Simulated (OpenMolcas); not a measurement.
**Fe³⁺: multiconfigurational calculation**

Fe³⁺, among 4 point charges of −1.5 e at 2.07 Å, tetrahedron (Td), whose field is part of the energies. Computed at this level: state-averaged SS-CASPT2, IPEA shift 0.25, imaginary shift 0.1 hartree, closed shells 3s 3p correlated, active space 5 electrons in the shell 3d, basis ANO-RCC-VDZP, DKH2 scalar Hamiltonian, spin-orbit coupling by RASSI with atomic mean-field integrals (OpenMolcas).

### Results in brief

- outcome: converged
- energy of the lowest spin-free term: −1274.34340 hartree
- energy of the lowest spin-orbit level: −1274.34355 hartree
- CASPT2 correlation energy: −0.2624 hartree
- largest spread among components of a term: 142.9 cm⁻¹
- lowest reference weight: 0.950
- hardware: 1 thread of AMD EPYC (Zen 3), 64 GiB of memory available, shared host
- wall time: 9 s

### Notes

The components of ²T1, which symmetry makes degenerate, are split by 143 cm⁻¹ in CASPT2, and those of 5 more by over 50 cm⁻¹. This is an artefact; the levels of such states rest on averages and are uncertain by about as much. Limits: point charges lack covalency, field too small at true ligand charges.

### Input file
```
&GATEWAY
Coord
1

Fe 0.0 0.0 0.0
Basis=ANO-RCC-VDZP
Group=NoSym
NoMove
AngMom=0.0 0.0 0.0
AMFI
XField
4 Angstrom 0
1.195115 1.195115 1.195115 -1.500000
1.195115 -1.195115 -1.195115 -1.500000
-1.195115 1.195115 -1.195115 -1.500000
-1.195115 -1.195115 1.195115 -1.500000
&SEWARD
&RASSCF
FileOrb=start.orb
Symmetry=1
Spin=6
nActEl=5 0 0
Inactive=9
Ras2=5
CIRoot=1 1 1
SDav=1
CIMx=300
Iter=120 100
PrWF=0.3
OrbListing=Nothing
MaxOrb=0
>>> COPY $Project.JobIph JOB001
&RASSCF
FileOrb=start.orb
Symmetry=1
Spin=4
nActEl=5 0 0
Inactive=9
Ras2=5
CIRoot=24 24 1
SDav=24
CIMx=300
Iter=120 100
PrWF=0.3
OrbListing=Nothing
MaxOrb=0
>>> COPY $Project.JobIph JOB002
&RASSCF
FileOrb=start.orb
Symmetry=1
Spin=2
nActEl=5 0 0
Inactive=9
Ras2=5
CIRoot=75 75 1
SDav=75
CIMx=300
Iter=120 100
PrWF=0.3
OrbListing=Nothing
MaxOrb=0
>>> COPY $Project.JobIph JOB003
&RASSI
NrOfJobIphs=3 1 24 75
1
1 2 3 4 5 6 7 8 9 10 11 12 13 14 15 16 17 18 19 20 21 22 23 24
1 2 3 4 5 6 7 8 9 10 11 12 13 14 15 16 17 18 19 20 21 22 23 24 25 26 27
28 29 30 31 32 33 34 35 36 37 38 39 40 41 42 43 44 45 46 47 48 49 50 51
52 53 54 55 56 57 58 59 60 61 62 63 64 65 66 67 68 69 70 71 72 73 74 75
IphNames
JOB001
JOB002
JOB003
EJob
SpinOrbit
DIPRint=1.0
SOCoupling=1000.0
Subsets=2
Property=9
'ANGMOM' 1 'ANGMOM' 2 'ANGMOM' 3 'MLTPL  1' 1 'MLTPL  1' 2 'MLTPL  1' 3
'AMFI' 1 'AMFI' 2 'AMFI' 3
SOProperty=3
'ANGMOM' 1 'ANGMOM' 2 'ANGMOM' 3
>>> COPY JOB001 $Project.JobIph
&CASPT2
Multistate=1 1
Frozen=5
IPEA=0.25
Imaginary=0.1
MaxIter=60
WThr=0.0 0.3 0.05
PrWF=0.5
NoMix
>>> COPY JOB002 $Project.JobIph
&CASPT2
Multistate=24 1 2 3 4 5 6 7 8 9 10 11 12 13 14 15 16 17 18 19 20 21 22
23 24
NoMult
Frozen=5
IPEA=0.25
Imaginary=0.1
MaxIter=60
WThr=0.0 0.3 0.05
PrWF=0.5
NoMix
>>> COPY JOB003 $Project.JobIph
&CASPT2
Multistate=75 1 2 3 4 5 6 7 8 9 10 11 12 13 14 15 16 17 18 19 20 21 22
23 24 25 26 27 28 29 30 31 32 33 34 35 36 37 38 39 40 41 42 43 44 45 46
47 48 49 50 51 52 53 54 55 56 57 58 59 60 61 62 63 64 65 66 67 68 69 70
71 72 73 74 75
NoMult
Frozen=5
IPEA=0.25
Imaginary=0.1
MaxIter=60
WThr=0.0 0.3 0.05
PrWF=0.5
NoMix
```

The file start.orb holds starting orbitals from an earlier step. A driver script formed the levels outside the program, from RASSI's spin-orbit matrix and the CASPT2 energies (for multi-state variants, the effective Hamiltonian), averaged over the components of each term or state. The log and the time are those of the CASPT2 step.

Command:
```bash
OMP_NUM_THREADS=1 MOLCAS_MEM=1689 MOLCAS_PROJECT=a pymolcas a.inp > a.log  # once for each step of the input, in one work folder
```

### Output (extracts)
```
--- CASPT2 ---
Orbital specifications:
      -----------------------

      Symmetry species                           1
                                                 a
      Frozen orbitals                            5
      Inactive orbitals                          4
      Active orbitals                            5
      Secondary orbitals                        20
      Deleted orbitals                           0
      Number of basis functions                 34
Type of calculation                        SS-CASPT2
      Fock operator                              state-specific
      IPEA shift                                 0.25
      Real shift                                 0.00
      Imaginary shift                            0.10
      The input orbitals will be transformed to quasi-canonical
Reference energy:       -1274.0809763240
      E2 (Non-variational):      -0.2623522093
      Shift correction:          -0.0000720357
      E2 (Variational):          -0.2624242451
      Total energy:           -1274.3434005691
      Residual norm:              0.0000009153
      Reference weight:           0.96175
      Contributions to the CASPT2 correlation energy
      Active & Virtual Only:         -0.0513253735
      One Inactive Excited:          -0.1354067851
      Two Inactive Excited:          -0.0756200508
::    CASPT2 Root  1     Total energy:  -1274.34340057
--- CASPT2 ---
Orbital specifications:
      -----------------------

      Symmetry species                           1
                                                 a
      Frozen orbitals                            5
      Inactive orbitals                          4
      Active orbitals                            5
      Secondary orbitals                        20
      Deleted orbitals                           0
      Number of basis functions                 34
Type of calculation                        SS-CASPT2
      Fock operator                              state-specific
      IPEA shift                                 0.25
      Real shift                                 0.00
      Imaginary shift                            0.10
      The input orbitals will be transformed to quasi-canonical
Reference energy:       -1273.9115295611
      E2 (Non-variational):      -0.2741917144
      Shift correction:          -0.0000847845
      E2 (Variational):          -0.2742764989
      Total energy:           -1274.1858060600
      Residual norm:              0.0000002491
      Reference weight:           0.95879
      Contributions to the CASPT2 correlation energy
      Active & Virtual Only:         -0.0548849274
      One Inactive Excited:          -0.1444409533
      Two Inactive Excited:          -0.0748658337
Reference energy:       -1273.9115295611
      E2 (Non-variational):      -0.2742010104
      Shift correction:          -0.0000840664
      E2 (Variational):          -0.2742850768
      Total energy:           -1274.1858146379
      Residual norm:              0.0000002609
      Reference weight:           0.95882
      Contributions to the CASPT2 correlation energy
      Active & Virtual Only:         -0.0549389779
      One Inactive Excited:          -0.1443608013
      Two Inactive Excited:          -0.0749012313
::    CASPT2 Root  1     Total energy:  -1274.18580606
::    CASPT2 Root  2     Total energy:  -1274.18581464
::    CASPT2 Root  3     Total energy:  -1274.18574992
::    CASPT2 Root  4     Total energy:  -1274.18462704
::    CASPT2 Root  5     Total energy:  -1274.18503764
::    CASPT2 Root  6     Total energy:  -1274.18502059
::    CASPT2 Root  7     Total energy:  -1274.18489695
::    CASPT2 Root  8     Total energy:  -1274.18497204
::    CASPT2 Root  9     Total energy:  -1274.18493937
::    CASPT2 Root 10     Total energy:  -1274.16972477
::    CASPT2 Root 11     Total energy:  -1274.16977464
::    CASPT2 Root 12     Total energy:  -1274.16976325
::    CASPT2 Root 13     Total energy:  -1274.15389133
::    CASPT2 Root 14     Total energy:  -1274.15393935
::    CASPT2 Root 15     Total energy:  -1274.15373027
::    CASPT2 Root 16     Total energy:  -1274.15371065
::    CASPT2 Root 17     Total energy:  -1274.15371394
::    CASPT2 Root 18     Total energy:  -1274.08647206
::    CASPT2 Root 19     Total energy:  -1274.08512797
::    CASPT2 Root 20     Total energy:  -1274.08519634
::    CASPT2 Root 21     Total energy:  -1274.08519997
::    CASPT2 Root 22     Total energy:  -1274.08463280
::    CASPT2 Root 23     Total energy:  -1274.08486297
::    CASPT2 Root 24     Total energy:  -1274.08494612
--- CASPT2 ---
Orbital specifications:
      -----------------------

      Symmetry species                           1
                                                 a
      Frozen orbitals                            5
      Inactive orbitals                          4
      Active orbitals                            5
      Secondary orbitals                        20
      Deleted orbitals                           0
      Number of basis functions                 34
Type of calculation                        SS-CASPT2
      Fock operator                              state-specific
      IPEA shift                                 0.25
      Real shift                                 0.00
      Imaginary shift                            0.10
      The input orbitals will be transformed to quasi-canonical
Reference energy:       -1273.8395967268
      E2 (Non-variational):      -0.2730266112
      Shift correction:          -0.0000838975
      E2 (Variational):          -0.2731105087
      Total energy:           -1274.1127072355
      Residual norm:              0.0000009307
      Reference weight:           0.95907
      Contributions to the CASPT2 correlation energy
      Active & Virtual Only:         -0.0522028042
      One Inactive Excited:          -0.1530412410
      Two Inactive Excited:          -0.0677825660
Reference energy:       -1273.8395967268
      E2 (Non-variational):      -0.2730255002
      Shift correction:          -0.0000839105
      E2 (Variational):          -0.2731094107
      Total energy:           -1274.1127061375
      Residual norm:              0.0000009418
      Reference weight:           0.95906
      Contributions to the CASPT2 correlation energy
      Active & Virtual Only:         -0.0522121091
      One Inactive Excited:          -0.1530339514
      Two Inactive Excited:          -0.0677794397
::    CASPT2 Root  1     Total energy:  -1274.11270724
::    CASPT2 Root  2     Total energy:  -1274.11270614
::    CASPT2 Root  3     Total energy:  -1274.11265989
::    CASPT2 Root  4     Total energy:  -1274.11263213
::    CASPT2 Root  5     Total energy:  -1274.11284400
::    CASPT2 Root  6     Total energy:  -1274.11280808
::    CASPT2 Root  7     Total energy:  -1274.11214820
::    CASPT2 Root  8     Total energy:  -1274.11198471
::    CASPT2 Root  9     Total energy:  -1274.11195477
::    CASPT2 Root 10     Total energy:  -1274.11215287
::    CASPT2 Root 11     Total energy:  -1274.11188873
::    CASPT2 Root 12     Total energy:  -1274.11185248
::    CASPT2 Root 13     Total energy:  -1274.11179937
::    CASPT2 Root 14     Total energy:  -1274.09861001
::    CASPT2 Root 15     Total energy:  -1274.09860041
::    CASPT2 Root 16     Total energy:  -1274.09873830
::    CASPT2 Root 17     Total energy:  -1274.09892825
::    CASPT2 Root 18     Total energy:  -1274.09892652
::    CASPT2 Root 19     Total energy:  -1274.09231386
::    CASPT2 Root 20     Total energy:  -1274.09209871
::    CASPT2 Root 21     Total energy:  -1274.09230617
::    CASPT2 Root 22     Total energy:  -1274.09239324
::    CASPT2 Root 23     Total energy:  -1274.08882977
::    CASPT2 Root 24     Total energy:  -1274.08872397
::    CASPT2 Root 25     Total energy:  -1274.08870095
::    CASPT2 Root 26     Total energy:  -1274.06765800
::    CASPT2 Root 27     Total energy:  -1274.06756334
::    CASPT2 Root 28     Total energy:  -1274.06757403
::    CASPT2 Root 29     Total energy:  -1274.06745046
::    CASPT2 Root 30     Total energy:  -1274.06758510
```

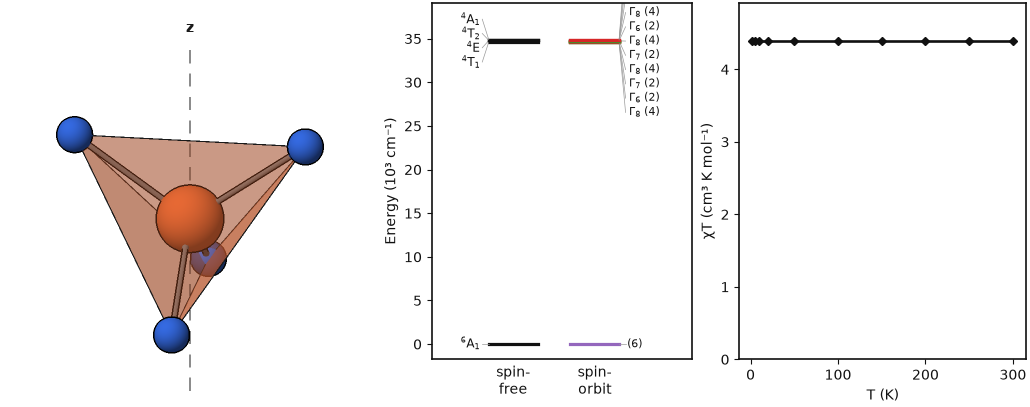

**Figure 1.** Fe³⁺ (3d⁵) among 4 point charges of −1.5 e at 2.07 Å, arranged as: tetrahedron (Td), with its levels and susceptibility. Labels give the representation in O, Td, D4 or D3 as the site allows (double group for half-integer spin) where it could be assigned and, in brackets, the degeneracy; spin-free states, where drawn, share the zero of the spin-orbit levels. Powder susceptibility by Van Vleck's formula. The ground level is 6-fold degenerate, 100 % from states of spin multiplicity 6. The next level lies at 34,600 cm⁻¹ (Γ₈). The lowest spin-free state is ⁶A₁, from the free-ion S term. χT is 4.39 cm³ K mol⁻¹ at 2 K and 4.39 at 300 K, an effective moment of 5.92 μB.
